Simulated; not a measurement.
Field-gradient calculation, with input and output: C

System: C (P-1, 4 atoms in the cell).
Method: DFT, PBE, PAW with the program's default frozen-core files, scalar-relativistic, no spin polarisation.

The structure derives from an entry of the Crystallography Open Database. It belongs to a series of runs on one base structure; here: equal xy, yz and zx shear strains of +2 %, PAW files. Figures and captions count atoms from 1; the log counts them from 0 in places.

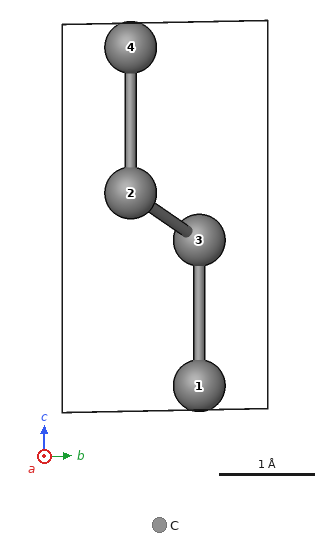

Fig. 1: The input geometry (ball-and-stick view of the cell of the calculation, along the a axis; atoms are numbered from 1 in the order of the input). Near neighbours in the crystal (not all of them lie inside the picture): C has 4 C at 1.53 to 1.57 Å.

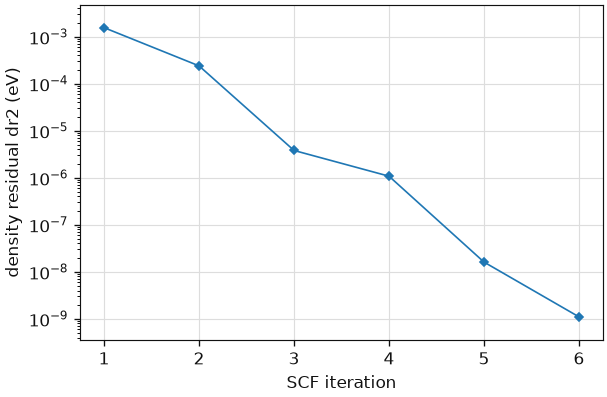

Fig. 2: Convergence of the self-consistent field: density residual dr2 against the SCF iteration. The residual falls at every step.

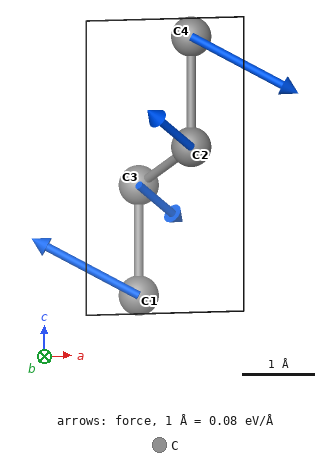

Fig. 3: Forces on the atoms as blue arrows (ball-and-stick view of the cell of the calculation, along the b axis; atoms are numbered from 1 in the order of the input). The largest act on C1, C4 (0.14 eV/Å); C2, C3 (0.08 eV/Å). The geometry is not a stationary point of this energy.

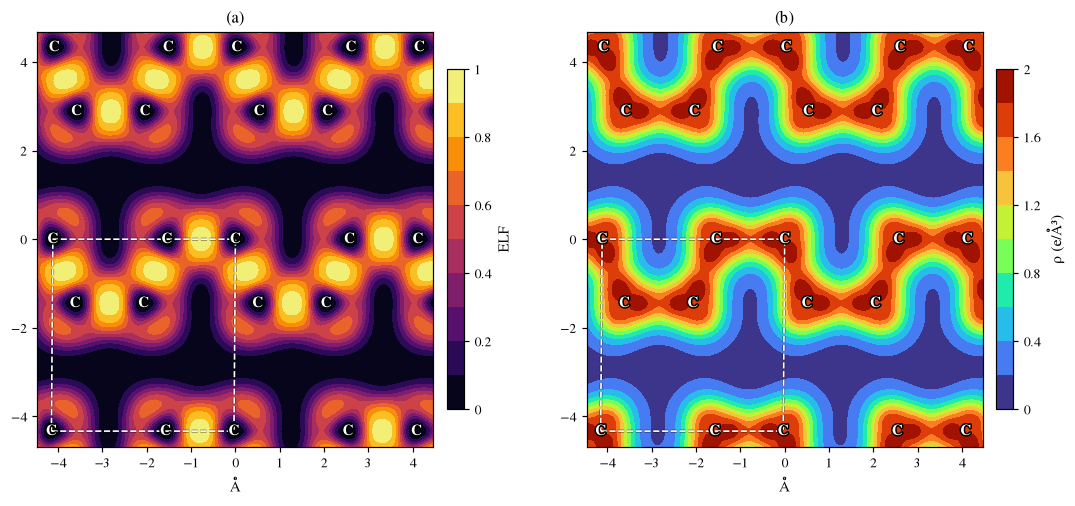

Fig. 4: (a) electron localisation function; (b) valence charge density (pseudo) on the (110) plane of the conventional cell. Atoms in the plane: C. C–C (1.53 Å): ρ at the midpoint is about 1.7 e/Å³; the ELF peaks at about 0.95 between the atoms (localised, shared-pair bonding). Away from the nuclei the density in this plane falls to 0.07 e/Å³ at its lowest. Core electrons are frozen (PAW), so the fields are smoothed inside the atomic spheres.

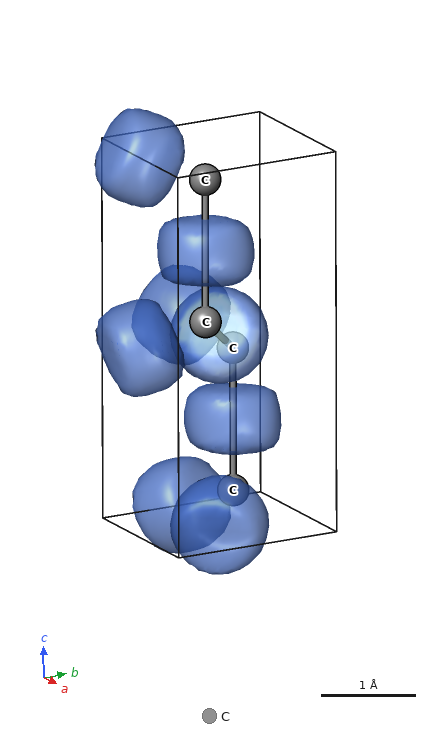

Fig. 5: Isosurface of the electron localisation function at 0.7 (blue), seen slightly off an axis. Only the valence region is drawn (cores and ρ < 0.01 e/Å³ removed). Sticks mark near contacts. The outline is the cell set on symmetry axes. Profiles from the grid: C–C (1.53 Å): the ELF peaks at about 0.95 between the atoms, which marks localised, shared-pair bonding.

The input and output of the run follow.

Input file
```yaml
crystal:
  lattice:
    - [2.5220988435, 0.0252209884, 0.0252209884]
    - [-1.239207405, 2.1715911751, 0.0092315225]
    - [0.041186, 0.041186, 4.1186]
  atoms:
    - { symbol: C, position: [0.3333333333, 0.6666666667, 0.0625] }
    - { symbol: C, position: [0.6666666667, 0.3333333333, 0.5625] }
    - { symbol: C, position: [0.3333333333, 0.6666666667, 0.4375] }
    - { symbol: C, position: [0.6666666667, 0.3333333333, 0.9375] }
kpoints:
  mp_grid: { grid: [16, 16, 9] }
scf:
  occupations: { method: fermi_dirac, width: 0.05 }
hamiltonian:
  xc: pbe
  pseudopotentials: { kind: paw }
output:
  forces: true
  stress: true
  eigenvalues: true
  efg: { contact_densities: true }
  write_density: true
  write_potential: true
  elf: true
  volumetric_format: npy
```

Command:
```bash
dft run input.yaml --threads 1 --pin off --max-ram 4096MiB --backend cpu --events-out ev --progress --plain --runs-dir out
```

What the program printed
```
Engine: dft, aarch64-unknown-linux-gnu
Pseudopotentials: kind: paw
Pseudopotential: C, paw, valence charge 4, recommended cutoff 420 eV (normal), C.paw
Functional definition: PBE
  parameter kappa = 0.804
  parameter beta = 0.06672455060314922
  exchange = pbe_x(kappa = kappa, mu = beta*pi^2/3)
  correlation = pbe_c(beta = beta)
Crystal: 4 atoms, lattice volume = 22.682 Å³
Basis set: ecut = 420 eV, 437 PW (Γ), exchange–correlation on 36×36×60 points (8 copies of the dense FFT grid, shifted against one another)
Bands: 12, of which v1, the nominal top of the filled ones, is band 8 counted from 1 (7 counted from 0)
Symmetry: 2 space group operations
Space group: P-1 (ITA 2), of the structure as read, at distance tolerance 2.8e-5 Å
k-points: 1154 of 2304
Non-local potential: C, projectors of the file, l = 0: 2, l = 1: 2, l = 2: 1
PAW form: soft (Blöchl's): semilocal exchange-correlation on the pseudo side does not see the compensation charge
PAW one-centre angular grid: C, 110 points (default); XC on 64 Gauss nodes
Initial density: superposition of atomic densities (neutral atoms: chi_scale 0, normalization atom), corrected by the library's trained network
Initial wavefunctions: pseudopotential atomic-orbital guess
Functional: x = pbe(κ = 0.804, μ = 0.2195149727645171), c = pbe(β = 0.06672455060314922)
SCF iter   1: F=—  HF=-1003.068140 eV  |F-HF|=—  |Δ(HF+E_count)|=         —  Δρ=3.79e-3  dr2=1.56e-3  ethr=1.77e-3  ⟨swp⟩=5.8  Hψ=82319  notcnv=0
preconditioner: auto → none  [insulator: Δε(μ)=3.427 eV  Ē_g=16.923 eV  σ=0.050 eV  W_gap=1.00  n_scr=2 (ndim 8)  ℏωp=31.2 eV  f_vac=0.000  D(μ)=0.00/eV (n_scr^D=0)  ε∞_Penn≈4.4]
SCF iter   2: F=—  HF=-1003.067793 eV  |F-HF|=—  |Δ(HF+E_count)|=   3.48e-4  Δρ=1.68e-3  dr2=2.40e-4  ethr=9.77e-6  ⟨swp⟩=2.0  Hψ=29260  notcnv=0
SCF iter   3: F=—  HF=-1003.067866 eV  |F-HF|=—  |Δ(HF+E_count)|=   7.38e-5  Δρ=2.50e-4  dr2=3.81e-6  ethr=1.50e-6  ⟨swp⟩=2.6  Hψ=23219  notcnv=0
SCF iter   4: F=—  HF=-1003.067867 eV  |F-HF|=—  |Δ(HF+E_count)|=   8.20e-7  Δρ=5.53e-5  dr2=1.08e-6  ethr=2.38e-8  ⟨swp⟩=2.3  Hψ=22118  notcnv=0
iter 5 did not close the SCF: its close was put off for the readings that it lacked (scf_convergence_deferred on its scf_iter line)
SCF iter   5: F=-1003.067867 eV  HF=-1003.067867 eV  |F-HF|=6.97e-9  |Δ(HF+E_count)|=   3.59e-7  Δρ=8.61e-6  dr2=1.61e-8  ethr=6.77e-9  ⟨swp⟩=2.0  Hψ=19747  notcnv=0
SCF iter   6: F=-1003.067867 eV  HF=-1003.067867 eV  |F-HF|=9.39e-10  |Δ(HF+E_count)|=  6.55e-10  Δρ=3.25e-6  dr2=1.10e-9  ethr=1.00e-10  ⟨swp⟩=5.2  Hψ=74794  notcnv=0
SCF 1 converged in 6 iterations: F = -1003.067867 eV  dr2 = 1.10e-9
  greatest PAW one-centre occupation: 0.645 electrons in one spin orbital (limit 2), on the C atom at site 3 (counted from 0), in its partial waves of l = 0
SCF converged after 6 iterations
Free energy (F): -1003.067867 eV
Harris-Foulkes:  -1003.067867 eV  (|F-HF|=9.39e-10)
Internal energy: -1003.067867 eV  (E = F + TS)
E sigma→0 (E₀):  -1003.067867 eV
Fermi energy:    15.347259 eV
--- Per-component energies (eV) ---
  E_band       = 69.568906
  E_kinetic    = 369.282360
  E_local      = -246.853802  (includes V_loc(G=0)·N_el)
  E_nonlocal   = 106.753755
  E_hartree    = 54.522310
  E_xc         = -194.939892
  E_vxc        = -242.016896  (∫ρ·V_xc dr)
  E_paw        = -396.881112  (= ΣΔE_a)
  E_vpaw       = -26.640937  (= ΣTr[D̂ρ^β])
  E_aug_tail   = 0.000035  (compensation charges beyond the density's cutoff)
  E_ewald      = -694.951521
  E_smearing   = -0.000000  (= −TS)
  E_closure    = 0.000000  (closes the sum)
  Σ components = -1003.067867   (vs F -1003.067867, Δ=0.00e0)
--- Forces (eV/Å), atoms counted from 1 ---
  atom   1  C     -0.10749955    -0.05212521     0.06536004
  atom   2  C     -0.01607951    -0.06995907     0.04191042
  atom   3  C      0.01607951     0.06995907    -0.04191042
  atom   4  C      0.10749955     0.05212521    -0.06536004
  max |Σ_I F_I| component: 6.94e-18 eV/Å
--- Stress (GPa, compression-positive) ---
       -4.735137     -10.877686      -9.355080
      -10.877686      -4.649603      -9.350175
       -9.355080      -9.350175      19.965396
  P = ⅓ Tr σ = 3.5269 GPa (35.269 kbar)
--- PAW observables at the nuclei: V_zz in 10²¹ V/m², potentials from the cell's mean, atoms counted from 1 ---
  atom   1  C  V_zz =    +0.323048   η = 0.5496   by run symmetry: allowed
            electrostatic potential = -419.209730 V   contact ρ = 866.375799 e/Å³
  atom   2  C  V_zz =    +0.185951   η = 0.5693   by run symmetry: allowed
            electrostatic potential = -419.207082 V   contact ρ = 866.371753 e/Å³
  atom   3  C  V_zz =    +0.185951   η = 0.5693   by run symmetry: allowed
            electrostatic potential = -419.207082 V   contact ρ = 866.371753 e/Å³
  atom   4  C  V_zz =    +0.323048   η = 0.5496   by run symmetry: allowed
            electrostatic potential = -419.209730 V   contact ρ = 866.375799 e/Å³
--- Band table (eV; the first three rows and the last of 1154) ---
  k-point 0: bands = ["-8.1853", "-2.3336", "-0.0941", "10.2571", "10.3908", "13.1119", "13.6265", "13.6664", "18.1672", "18.5211", "19.4541", "21.2969"]
  k-point 1: bands = ["-8.0995", "-3.0081", "0.7237", "10.3249", "10.4583", "12.6250", "13.4260", "13.5046", "18.3404", "18.6942", "19.6840", "21.2942"]
  k-point 2: bands = ["-7.8424", "-4.1067", "2.2484", "10.5223", "10.6549", "11.3419", "12.9803", "13.0880", "18.7957", "19.1508", "20.1524", "21.2817"]
  k-point 1153: bands = ["-1.6406", "-1.0111", "0.3277", "0.9626", "7.9668", "8.5130", "8.5940", "9.1985", "18.6928", "19.2918", "20.2215", "21.0769"]
```

File rho_z.tsv
```
# z_ang	rho[e/angstrom^3]
# format = dft-planar-average/11
# lattice	2.522098843	0.025220988	0.025220988
# lattice	-1.239207405	2.171591175	0.009231523
# lattice	0.041186000	0.041186000	4.118600000
# sites	4
# site	6	0.017135469	1.458708571	0.271973844
# site	6	1.291497219	0.763844842	2.336603666
# site	6	0.032580219	1.474153321	1.816448844
# site	6	1.306941969	0.779289592	3.881078666
0.000000	1.100717e0
0.137300	1.050518e0
0.274601	9.238067e-1
0.411901	7.720693e-1
0.549202	6.339117e-1
0.686502	5.218037e-1
0.823802	4.406293e-1
0.961103	3.974896e-1
1.098403	3.975081e-1
1.235704	4.406829e-1
1.373004	5.218828e-1
1.510304	6.339912e-1
1.647605	7.721081e-1
1.784905	9.237703e-1
1.922206	1.050411e0
2.059506	1.100581e0
2.196806	1.050411e0
2.334107	9.237703e-1
2.471407	7.721081e-1
2.608707	6.339912e-1
2.746008	5.218828e-1
2.883308	4.406829e-1
3.020609	3.975081e-1
3.157909	3.974896e-1
3.295209	4.406293e-1
3.432510	5.218037e-1
3.569810	6.339117e-1
3.707111	7.720693e-1
3.844411	9.238067e-1
3.981711	1.050518e0
```

File v_z.tsv
```
# z_ang	v_es[eV]	v_tot[eV]
# format = dft-planar-average/11
# xc	pbe
# density_cutoff_ev	1680
# datasets	C=:simpson_from_first_knot:soft
# lattice	2.522098843	0.025220988	0.025220988
# lattice	-1.239207405	2.171591175	0.009231523
# lattice	0.041186000	0.041186000	4.118600000
# sites	4
# site	6	0.017135469	1.458708571	0.271973844
# site	6	1.291497219	0.763844842	2.336603666
# site	6	0.032580219	1.474153321	1.816448844
# site	6	1.306941969	0.779289592	3.881078666
0.000000	-7.219926e0	-2.303337e1
0.137300	-6.459503e0	-2.206432e1
0.274601	-4.188446e0	-1.921095e1
0.411901	-8.992011e-1	-1.496459e1
0.549202	2.864101e0	-1.010424e1
0.686502	6.736737e0	-5.184085e0
0.823802	9.946550e0	-1.092195e0
0.961103	1.159646e1	9.233963e-1
1.098403	1.159656e1	9.236270e-1
1.235704	9.946767e0	-1.092920e0
1.373004	6.736897e0	-5.185432e0
1.510304	2.863942e0	-1.010567e1
1.647605	-8.999385e-1	-1.496649e1
1.784905	-4.189883e0	-1.921314e1
1.922206	-6.461518e0	-2.206700e1
2.059506	-7.222164e0	-2.303607e1
2.196806	-6.461518e0	-2.206700e1
2.334107	-4.189883e0	-1.921314e1
2.471407	-8.999385e-1	-1.496649e1
2.608707	2.863942e0	-1.010567e1
2.746008	6.736897e0	-5.185432e0
2.883308	9.946767e0	-1.092920e0
3.020609	1.159656e1	9.236270e-1
3.157909	1.159646e1	9.233963e-1
3.295209	9.946550e0	-1.092195e0
3.432510	6.736737e0	-5.184085e0
3.569810	2.864101e0	-1.010424e1
3.707111	-8.992011e-1	-1.496459e1
3.844411	-4.188446e0	-1.921095e1
3.981711	-6.459503e0	-2.206432e1
```

Results in brief

| quantity | value |
| --- | --- |
| outcome | converged |
| space group (tolerance 0.01 Å) | P-1 (2) |
| electrons treated | 16 |
| free energy | −1003.0679 eV |
| Fermi energy | 15.347 eV |
| gap on the k-point mesh | 3.42 eV |
| pressure | 3.53 GPa |
| field gradient V_zz (10²¹ V/m²) | C 0.32, C 0.19, C 0.19, C 0.32 |
| largest force (length of the vector) | 0.136 eV/Å |
| hardware | 1 thread of Arm Neoverse V2, 24 GiB of memory available, shared host |
| wall time | 19 s |
| peak memory | 0.55 GiB |
